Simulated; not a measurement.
**Run report: H₂, geometry relaxation**

System: H₂.
Method: RKS PBE0-D4/def2-TZVP.

Figures and captions count atoms from 1; the log counts them from 0 in places.

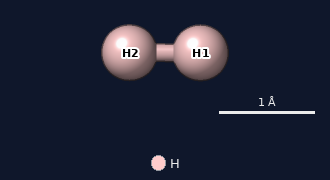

Fig. 1: The structure as given in the input (ball-and-stick view, seen on its broad side; atoms are numbered from 1 in the order of the input). Bond lengths as drawn: H–H 0.75 Å.

### Input
```yaml
crystal:
  periodic: [false, false, false]
  atoms:
    - {symbol: H, position_ang: [1.981368, 0.083861, 3.292600]}
    - {symbol: H, position_ang: [1.995374, 0.714105, 3.693318]}
basis:
  gaussian: {orbitals: def2-TZVP}
hamiltonian: {xc: pbe0, dispersion: d4}
relax: {f_tol: 0.005, max_steps: 200}
```

Hardware: 4 threads of Intel Xeon @ 2.50GHz, 180 GiB of memory available, shared host.

Launch command:
```bash
dft run in.yaml --threads 4 --pin off --events-out ev --progress --plain --max-ram 9574MiB
```

### What the program printed
```
Functional definition: PBE0
  name "PBE0"
  cite "Adamo & Barone, J. Chem. Phys. 110, 6158 (1999) doi:10.1063/1.478522"
  cite "Perdew, Burke & Ernzerhof, Phys. Rev. Lett. 77, 3865 (1996) doi:10.1103/PhysRevLett.77.3865"
  parent pbe
  parameter a = 0.25
  parameter kappa = 0.804
  parameter beta = 0.06672455060314922
  exchange = (1 - a)*pbe_x(kappa = kappa, mu = beta*pi^2/3) + a*exact_x
  correlation = pbe_c(beta = beta)
88 factors; their error is unknown
mean field evaluation 1: about -31.7045 eV, gradient 5.0e0 eV
mean field evaluation 2: about -31.7888 eV, gradient 7.3e-1 eV
mean field evaluation 4: about -31.7886 eV, gradient 6.0e-2 eV
mean field evaluation 8: about -31.7886 eV, gradient 1.7e-5 eV
mean field -31.78863905 eV, -1.1682109379 hartree, gradient 1.7e-5 eV, S^2 0.000000; 0 other end points of the search recorded, 0 dependent functions left out
the calculation of the forces begins
reference -31.78865492 eV, -1.1682115211 hartree; 1, 1 occupied and 11, 11 virtual orbitals, 88 factors
relax step   1: F+E_penalty+E_count = -31.79024588 eV  Δ(F+E_penalty+E_count) = +0.000e0 eV  max|allowed force component| = 2.622e-2 eV/Å  Δτ_max = 0.0000 Å  (15 SCF iters, accepted)
these checks for a lower state are left out or cut short: starts, cluster_reference, orbital_swaps, neighbouring_geometries, increment
88 factors; their error is unknown
mean field -31.78865274 eV, -1.1682114412 hartree, gradient 6.1e-5 eV, S^2 0.000000; 0 other end points of the search recorded, 0 dependent functions left out
the calculation of the forces begins
reference -31.78866861 eV, -1.1682120242 hartree; 1, 1 occupied and 11, 11 virtual orbitals, 88 factors
relax step   2: F+E_penalty+E_count = -31.79025929 eV  Δ(F+E_penalty+E_count) = -1.341e-5 eV  max|allowed force component| = 6.548e-4 eV/Å  Δτ_max = 0.0004 Å  (12 SCF iters, accepted)
88 factors; their error is unknown
mean field evaluation 16: about -31.7887 eV, gradient 6.1e-5 eV
mean field -31.78865274 eV, -1.1682114412 hartree, gradient 6.1e-5 eV, S^2 0.000000; 1 other end points of the search recorded, 0 dependent functions left out
the calculation of the forces begins
reference -31.78866861 eV, -1.1682120242 hartree; 1, 1 occupied and 11, 11 virtual orbitals, 88 factors
Total energy: -31.79027515 eV, -1.1682710636 hartree
Atom 0 at     1.981376     0.084216     3.292826 Å, force     0.000015     0.000655     0.000416 eV/Å
Atom 1 at     1.995366     0.713750     3.693092 Å, force    -0.000015    -0.000655    -0.000416 eV/Å
Dipole moment:     0.000000    -0.000000    -0.000000 e Å
```

### Trajectory as extended XYZ (Å, eV, eV/Å), 2 frames, from step=1 to step=2
```
2
Properties=species:S:1:pos:R:3:forces:R:3 step=1 energy=-31.79025
H     1.9814    0.0839    3.2926    0.0006   0.0262   0.0167
H     1.9954    0.7141    3.6933   -0.0006  -0.0262  -0.0167
2
Properties=species:S:1:pos:R:3:forces:R:3 step=2 energy=-31.79026
H     1.9814    0.0842    3.2928    0.0000   0.0007   0.0004
H     1.9954    0.7137    3.6931    0.0000  -0.0007  -0.0004
```

### Key numbers

```tsv
quantity	value
outcome	converged
total energy	−31.7903 eV
mean-field energy	−31.7887 eV
dispersion energy	−0.0016 eV
SCF solution under orbital rotations	stable
largest force (length of the vector) at the end	0.001 eV/Å
dipole moment	0.00 D
peak memory	0.54 GiB
```
